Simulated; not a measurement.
## SnSe (Pnma): the gap up the ladder of methods

What gap does each level of theory give for SnSe (Pnma), and in what time?

Main program and level: unnamed code; density functionals, hybrids and G0W0, plane waves, PAW.

**What was measured.**

- Gap 1.07 eV: lowest direct transition E1, y-polarised, valley on Gamma-Y (PR value); photoreflectance, Aspnes fit; 20 K; bulk crystal (exfoliated Bridgman single crystal) (“Linear dichroism of the optical properties of SnS and SnSe van der Waals crystals”, 2024, arxiv:2409.17412).

- Gap 0.86 eV: band gap at room temperature, lower end of reported range; earlier reports; 300 K; bulk crystal (quoted in “Direct observation of double valence-band extrema and anisotropic effective masses of the thermoelectric material SnSe”, 2017, arxiv:1712.09198).

- Gap 0.89 eV: fundamental indirect gap at room temperature; optical absorption; 300 K; bulk crystal (exfoliated Bridgman single crystal) (“Linear dichroism of the optical properties of SnS and SnSe van der Waals crystals”, 2024, arxiv:2409.17412).

- Gap 0.8 eV: indirect optical gap from linear fit of optical conductivity (2D indirect-gap form, phonon energy neglected); optical reflectance, Kramers-Kronig; 300 K; bulk crystal (Bridgman single crystal, freshly cleaved, unintentionally p-type) (“Quasi-two-dimensional thermoelectricity in SnSe”, 2018, arxiv:1802.08069).

- Gap 0.923 eV: experimental band gap quoted from earlier work; bulk crystal (literature SnSe) (quoted in “Giant Seebeck effect in Ge-doped SnSe”, 2016, pmc:4890000).

This is a selection; 1 further report is not listed.

Most raw output is cut from this account.

In doubt: masses and optical values from hybrid runs of this build are listed as unsure (step 8), which bears on the screening that GW takes from such a start.

### 1. The starting structure

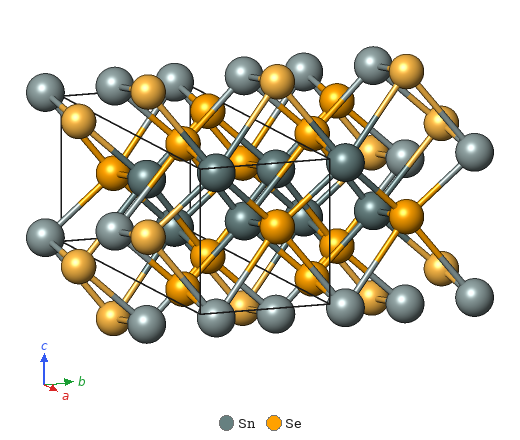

The cell as given, slightly off an axis (tin teal, selenium orange). 1×2×1 cells are drawn. Some periodic images of atoms are drawn too.

Geometry: measured lattice cell, ions relaxed with PBE; the structure entry is the Materials Project's. The runs that relaxed it are not among those shown. The default PAW set here is soft_2. Its files were made with PBE.

### 2. LDA on the 2×6×6 mesh

This step: DFT, LDA, plane waves, PAW.

Contents of input.yaml:

```yaml
crystal:
  lattice:
    - [11.5022, 0.0, 0.0]
    - [0.0, 4.154, 0.0]
    - [0.0, 0.0, 4.4445]
  atoms:
    - { symbol: Sn, position: [0.6180906623, 0.75, 0.397535038] }
    - { symbol: Sn, position: [0.8819093377, 0.25, 0.897535038] }
    - { symbol: Sn, position: [0.3819093377, 0.25, 0.602464962] }
    - { symbol: Sn, position: [0.1180906623, 0.75, 0.102464962] }
    - { symbol: Se, position: [0.1433532693, 0.25, 0.5232051378] }
    - { symbol: Se, position: [0.6433532693, 0.25, 0.9767948622] }
    - { symbol: Se, position: [0.3566467307, 0.75, 0.0232051378] }
    - { symbol: Se, position: [0.8566467307, 0.75, 0.4767948622] }
kpoints:
  mp_grid: { grid: [2, 6, 6] }
  band_path:
    path:
      - [0.0, 0.0, 0.0]
      - [0.5, 0.0, 0.0]
      - [0.5, 0.5, 0.0]
      - [0.0, 0.5, 0.0]
      - [0.0, 0.0, 0.5]
      - [0.5, 0.0, 0.5]
      - [0.5, 0.5, 0.5]
      - [0.0, 0.5, 0.5]
      - [0.0, 0.0, 0.35]
      - [0.0, 0.3333333333, 0.0]
    npoints: 1
hamiltonian:
  xc: lda
scf:
  occupations: { method: fixed }
  n_extra_bands: 6
output:
  eigenvalues: true
  forces: true
  stress: true
```

Command:

```console
> dft run input.yaml --threads 3 --pin off --max-ram 92160MiB --backend cuda --events-out ev --progress --plain --runs-dir out --devices 1 --max-vram 13GiB
```

The job ended after 9.7 s (1 × NVIDIA H100 80GB HBM3 (shared by 6 runs) with 3 threads of AMD EPYC 7R13 (Zen 3), shared host; peak memory 0.98 GiB; 11 s of CPU time).

Numbers from this step:

```yaml
pressure: -2.342 GPa
gap: 0.3806 eV
valence_top_at: k = (0.000, 0.000, 0.350)
conduction_bottom_at: k = (0.000, 0.333, 0.000)
least_direct_gap: 0.6086 eV
```

Over mesh and listed points the gap is 0.381 eV, from k = (0.000, 0.000, 0.350) to k = (0.000, 0.333, 0.000). The least direct gap found is 0.609 eV, at k = (0.000, 0.333, 0.000). On the 2×6×6 mesh alone the same run gives 0.390 eV, so that mesh misses an edge of LDA: 0.390 − 0.381 = +0.009 eV.

### 3. PBE on the 2×6×6 mesh

Levels along a band path and on the mesh show where this functional puts the band edges.

This step: DFT, PBE, plane waves, PAW.

input.yaml, as its differences from that of step 2:

```diff
@@ -18,17 +18,11 @@
     path:
-      - [0.0, 0.0, 0.0]
-      - [0.5, 0.0, 0.0]
-      - [0.5, 0.5, 0.0]
-      - [0.0, 0.5, 0.0]
-      - [0.0, 0.0, 0.5]
-      - [0.5, 0.0, 0.5]
-      - [0.5, 0.5, 0.5]
-      - [0.0, 0.5, 0.5]
-      - [0.0, 0.0, 0.35]
-      - [0.0, 0.3333333333, 0.0]
-    npoints: 1
+      - [[0.0, 0.0, 0.0], [0.5, 0.0, 0.0], [0.5, 0.5, 0.0], [0.0, 0.5, 0.0], [0.0, 0.0, 0.0], [0.0, 0.0, 0.5], [0.5, 0.0, 0.5], [0.5, 0.5, 0.5], [0.0, 0.5, 0.5], [0.0, 0.0, 0.5]]
+      - [[0.5, 0.0, 0.0], [0.5, 0.0, 0.5]]
+      - [[0.0, 0.5, 0.0], [0.0, 0.5, 0.5]]
+      - [[0.5, 0.5, 0.0], [0.5, 0.5, 0.5]]
+    npoints: 10
 hamiltonian:
-  xc: lda
+  xc: pbe
 scf:
-  occupations: { method: fixed }
+  occupations: { method: fermi_dirac, width: 0.02 }
   n_extra_bands: 6
@@ -38 +32,5 @@
   stress: true
+  write_density: true
+  write_potential: true
+  elf: true
+  volumetric_format: npy
```

Elapsed: 7.3 s, on 1 × NVIDIA H100 80GB HBM3 (shared by 6 runs) with 3 threads; peak memory 1.2 GiB; 11 s of CPU time.

Numbers from this step:

```yaml
pressure: 2.089 GPa
filled_bands: 60
gap: 0.4534 eV
valence_top_at: k = (0.000, 0.000, 0.350)
conduction_bottom_at: k = (0.000, 0.333, 0.000)
least_direct_gap: 0.6544 eV
```

Over mesh and path the gap is 0.453 eV, from k = (0.000, 0.000, 0.350) to k = (0.000, 0.333, 0.000). The least direct gap found is 0.654 eV, at k = (0.000, 0.333, 0.000). PBE against LDA: 0.453 − 0.381 = +0.072 eV, with the same mesh, files and cutoff, and both edges at the same k points.

### 4. PBE+SOC on the 2×6×6 mesh

This run has two-component orbitals with spin-orbit coupling.

This step: DFT, PBE with spin-orbit coupling, plane waves, PAW.

input.yaml, the sections that differ from step 3:

```yaml
kpoints:
  mp_grid: { grid: [2, 6, 6] }
  band_path:
    path:
      - [0.0, 0.0, 0.0]
      - [0.5, 0.0, 0.0]
      - [0.5, 0.5, 0.0]
      - [0.0, 0.5, 0.0]
      - [0.0, 0.0, 0.5]
      - [0.5, 0.0, 0.5]
      - [0.5, 0.5, 0.5]
      - [0.0, 0.5, 0.5]
      - [0.0, 0.0, 0.35]
      - [0.0, 0.3333333333, 0.0]
    npoints: 1
scf:
  occupations: { method: fermi_dirac, width: 0.02 }
  n_extra_bands: 12
magnetization:
  noncollinear: true
  spin_orbit: true
output:
  eigenvalues: true
  forces: true
  stress: true
# crystal, hamiltonian: as in step 3
```

Wall time 13 s (1 × NVIDIA H100 80GB HBM3 (shared by 6 runs) with 3 threads); peak memory 1.3 GiB; 18 s of CPU time.

Numbers from this step:

| Item | Value |
| --- | --- |
| pressure | 2.071 GPa |
| gap | 0.4261 eV |
| valence top at | k = (0.000, 0.000, 0.350) |
| conduction bottom at | k = (0.000, 0.333, 0.000) |
| least direct gap | 0.6381 eV |

Over mesh and listed points the gap is 0.426 eV, from k = (0.000, 0.000, 0.350) to k = (0.000, 0.333, 0.000). The least direct gap found is 0.638 eV, at k = (0.000, 0.333, 0.000). PBE+SOC against PBE: 0.426 − 0.453 = −0.027 eV, with the same mesh, set of files (read in its fully relativistic form for the spin-orbit run) and cutoff, and both edges at the same k points. The spin-orbit run sees mesh and listed points alone, so its gap is an upper bound: the coupling can move an edge off these points, and the change over the zone, its sign included where it is small, is not known.

### 5. HSE06 on the 2×4×4 mesh

HSE06 mixes in a quarter of exact exchange at short range.

This step: DFT, HSE06, plane waves, PAW.

input.yaml, as its differences from that of step 4:

```diff
@@ -15,3 +15,3 @@
 kpoints:
-  mp_grid: { grid: [2, 6, 6] }
+  mp_grid: { grid: [2, 4, 4] }
   band_path:
@@ -30,12 +30,11 @@
 hamiltonian:
-  xc: pbe
+  xc: hse06
 scf:
-  occupations: { method: fermi_dirac, width: 0.02 }
-  n_extra_bands: 12
-magnetization:
-  noncollinear: true
-  spin_orbit: true
+  occupations: { method: fixed }
+  n_extra_bands: 6
 output:
   eigenvalues: true
-  forces: true
-  stress: true
+  write_density: true
+  write_potential: true
+  elf: true
+  volumetric_format: npy
```

Run time: 45 s. Hardware: 1 × NVIDIA H100 80GB HBM3 (shared by 6 runs) with 3 threads; peak memory 1.6 GiB; 85 s of CPU time.

This step gave:

```
gap                     : 0.8620 eV
valence top at          : k = (0.000, 0.000, 0.350)
conduction bottom at    : k = (0.000, 0.333, 0.000)
least direct gap        : 1.044 eV
exact-exchange fraction : 0.25
```

Over mesh and listed points the gap is 0.862 eV, from k = (0.000, 0.000, 0.350) to k = (0.000, 0.333, 0.000). The least direct gap found is 1.044 eV, at k = (0.000, 0.333, 0.000). On the 2×4×4 mesh alone the same run gives 1.194 eV, so that mesh misses an edge of HSE06: 1.194 − 0.862 = +0.332 eV. HSE06 against PBE: 0.862 − 0.453 = +0.409 eV. The runs also differ in mesh (2×6×6 and 2×4×4), so how much of this comes from the functional alone is not known.

### 6. PBE0 on the 2×4×4 mesh

PBE0 mixes in a quarter of exact exchange at all distances.

This step: DFT, PBE0, plane waves, PAW.

input.yaml, as its differences from that of step 5:

```diff
@@ -30,3 +30,3 @@
 hamiltonian:
-  xc: hse06
+  xc: pbe0
 scf:
@@ -36,5 +36 @@
   eigenvalues: true
-  write_density: true
-  write_potential: true
-  elf: true
-  volumetric_format: npy
```

It took 67 s on 1 × NVIDIA H100 80GB HBM3 (shared by 6 runs) with 3 threads; peak memory 1.6 GiB; 1.9 min of CPU time.

This step gave:

```yaml
gap: 1.279 eV
valence_top_at: k = (0.000, 0.000, 0.350)
conduction_bottom_at: k = (0.000, 0.333, 0.000)
least_direct_gap: 1.445 eV
exact_exchange_fraction: 0.25
```

Over mesh and listed points the gap is 1.279 eV, from k = (0.000, 0.000, 0.350) to k = (0.000, 0.333, 0.000). The least direct gap found is 1.445 eV, at k = (0.000, 0.333, 0.000). On the 2×4×4 mesh alone the same run gives 1.783 eV, so that mesh misses an edge of PBE0: 1.783 − 1.279 = +0.504 eV. PBE0 against HSE06: 1.279 − 0.862 = +0.417 eV, with the same mesh, files and cutoff, and both edges at the same k points.

### 7. G0W0@PBE, 2×4×4 mesh, 975 empty bands, screening to 160 eV

G0W0 replaces the xc potential by a self-energy built once from the orbitals of the start. Levels are corrected in the window of bands that the input names, at points of the mesh.

This step: G0W0 on PBE, plane waves, PAW.

input.yaml, as its differences from that of step 6:

```diff
@@ -16,21 +16,11 @@
   mp_grid: { grid: [2, 4, 4] }
-  band_path:
-    path:
-      - [0.0, 0.0, 0.0]
-      - [0.5, 0.0, 0.0]
-      - [0.5, 0.5, 0.0]
-      - [0.0, 0.5, 0.0]
-      - [0.0, 0.0, 0.5]
-      - [0.5, 0.0, 0.5]
-      - [0.5, 0.5, 0.5]
-      - [0.0, 0.5, 0.5]
-      - [0.0, 0.0, 0.35]
-      - [0.0, 0.3333333333, 0.0]
-    npoints: 1
 hamiltonian:
-  xc: pbe0
+  xc: pbe
 scf:
   occupations: { method: fixed }
-  n_extra_bands: 6
-output:
-  eigenvalues: true
+gw:
+  n_empty_bands: 975
+  ecut_chi: 160.0
+  qp_bands: [v2, c2]
+  qp_kpoints: band_edges
+  screening: { model: contour_deformation }
```

Run time: 1.7 min. Hardware: 1 × NVIDIA H100 80GB HBM3 (shared by 6 runs) with 3 threads; peak memory 5.1 GiB.

Numbers from this step:

| Property | Result |
| --- | --- |
| bands summed | 1035 |
| RPA ε∞ on this mesh (eigenvalues) | 15.43, 16.81, 25.16 |
| plane waves in the screening matrix | 1003 |
| G0W0 gap over the corrected points | 1.152 eV |
| k of the valence top | 0, 0, -0.5 |
| k of the conduction bottom | 0, 0, 0 |
| starting gap on the mesh | 0.8500 eV |
| Z at the valence top | 0.7572 |
| Z at the conduction bottom | 0.7724 |
| least direct G0W0 gap over the corrected points | 1.543 eV |

Over 12 of 18 irreducible mesh points the G0W0 gap is 1.152 eV, from k = (0.000, 0.000, -0.500) to k = Γ. The PBE gap of this run on the mesh is 0.850 eV. Other states bound it: the two that bound the G0W0 gap lie 0.862 eV apart in PBE, so state for state the correction is 1.152 − 0.862 = +0.290 eV, while gap against gap it is 1.152 − 0.850 = +0.302 eV.

### 8. G0W0@HSE06, 2×4×4 mesh, 453 empty bands, screening to 96 eV

This step: G0W0 on HSE06, plane waves, PAW.

input.yaml, as its differences from that of step 7:

```diff
@@ -17,3 +17,3 @@
 hamiltonian:
-  xc: pbe
+  xc: hse06
 scf:
@@ -21,4 +21,4 @@
 gw:
-  n_empty_bands: 975
-  ecut_chi: 160.0
+  n_empty_bands: 453
+  ecut_chi: 96
   qp_bands: [v2, c2]
```

Run time: 2 min. Hardware: 1 × NVIDIA H100 80GB HBM3 (shared by 6 runs) with 3 threads; peak memory 3.1 GiB.

This step gave:

```yaml
bands_summed: 513
rpa_eps_infinity_on_this_mesh_eigenvalues: 12.19, 13.34, 16.70
plane_waves_in_the_screening_matrix: 459
g0w0_gap_over_the_corrected_points: 1.227 eV
k_of_the_valence_top: -0.5, 0, -0.5
k_of_the_conduction_bottom: 0, 0, 0
starting_gap_on_the_mesh: 1.194 eV
z_at_the_valence_top: 0.7819
z_at_the_conduction_bottom: 0.7943
least_direct_g0w0_gap_over_the_corrected_points: 1.671 eV
```

Over 9 of 18 irreducible mesh points the G0W0 gap is 1.227 eV, from k = (-0.500, 0.000, -0.500) to k = Γ. The HSE06 gap of this run on the mesh is 1.194 eV. The two states that bound the G0W0 gap lie that far apart at the start, so the correction of the gap is 1.227 − 1.194 = +0.033 eV. G0W0@HSE06 against G0W0@PBE with 513 bands (a further run, in the table below): 1.227 − 1.072 = +0.155 eV, with the same mesh, files and cutoffs, and both edges at the same k points.

### 9. G0W0@LDA, 2×4×4 mesh, 453 empty bands, screening to 96 eV

This step: G0W0 on LDA, plane waves, PAW.

input.yaml, as its differences from that of step 8:

```diff
@@ -17,3 +17,3 @@
 hamiltonian:
-  xc: hse06
+  xc: lda
 scf:
```

Elapsed: 87 s, on 1 × NVIDIA H100 80GB HBM3 (shared by 6 runs) with 3 threads; peak memory 2.4 GiB; 2.3 min of CPU time.

This step gave:

| Property | Result |
| --- | --- |
| bands summed | 513 |
| RPA ε∞ on this mesh (eigenvalues) | 15.89, 17.22, 26.77 |
| plane waves in the screening matrix | 459 |
| G0W0 gap over the corrected points | 1.079 eV |
| k of the valence top | -0.5, 0, -0.5 |
| k of the conduction bottom | 0, 0, 0 |
| starting gap on the mesh | 0.8406 eV |
| Z at the valence top | 0.7559 |
| Z at the conduction bottom | 0.7713 |
| least direct G0W0 gap over the corrected points | 1.483 eV |

Over 12 of 18 irreducible mesh points the G0W0 gap is 1.079 eV, from k = (-0.500, 0.000, -0.500) to k = Γ. The LDA gap of this run on the mesh is 0.841 eV. The two states that bound the G0W0 gap lie that far apart at the start, so the correction of the gap is 1.079 − 0.841 = +0.238 eV. G0W0@LDA against G0W0@HSE06 with 513 bands: 1.079 − 1.227 = −0.148 eV, with the same mesh, files and cutoffs, and both edges at the same k points.

(Part 1 of 2 ends here.)

[Paths, hosts, dates, memory and timing lines, banners, echoed tables and standing remarks are left out of the program output.]

[Logs are printed without paths, hosts, clocks, repeated set-up lines and the standing remarks that a program may print on its own settings, such as how far it seeks lower states.]

[Runs of the session that timed out or met a known fault of the program may be left out.]

[Cells called generated may have been cut or substituted from an entry of the Crystallography Open Database or the Materials Project.]

[Hosts, paths, dates, database ids (printed as entryN), source tags and the programs' standing remarks are cut or masked in the printed files.]

[Where an RPA ε∞ is given, it is that of the G0W0 mesh and is not shown converged in it. Names of k-points follow the symmetry that the program found, which can be lower than the space group named. Band edges on a path are those of the sampled points; other points can move an edge, and change direct to indirect where valleys lie close.]

[Hybrid gaps are those of their k-mesh and are not shown converged in it.]
